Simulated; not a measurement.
# F on the O site in VO₂F: how the atoms around it move

F on the O site in VO₂F, a crystal with space group Cc: neutral, in a supercell of 32 atoms whose total spin moment was set to 1 μB. The atoms were relaxed with r²SCAN.

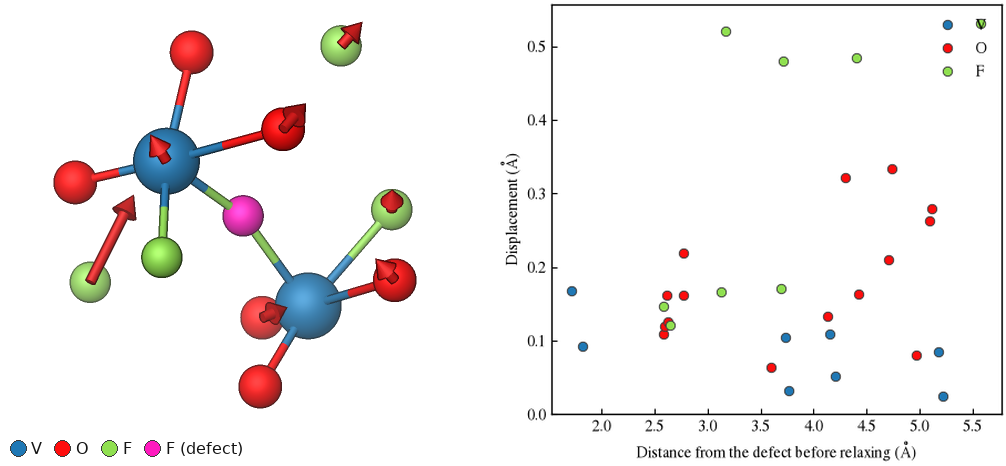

Left: the surroundings of the defect before relaxing, with arrows 3 times as long as the displacements. Right: how far each other atom moves.

The nearest neighbours of the F atom are two V. Their distance from it grows from 1.77 to 1.88 Å on average. The largest displacement of another atom is 0.53 Å; beyond 3.6 Å, half the shortest distance between a defect and its periodic image, no atom moves by more than 0.54 Å.

The run (relaxation of atoms, r2SCAN, spin-polarised, V8O15F9, 32 atoms, k-mesh 1×1×1, cutoff 500 eV) took 4.4 min on 2 threads of Arm Neoverse V2, shared host.
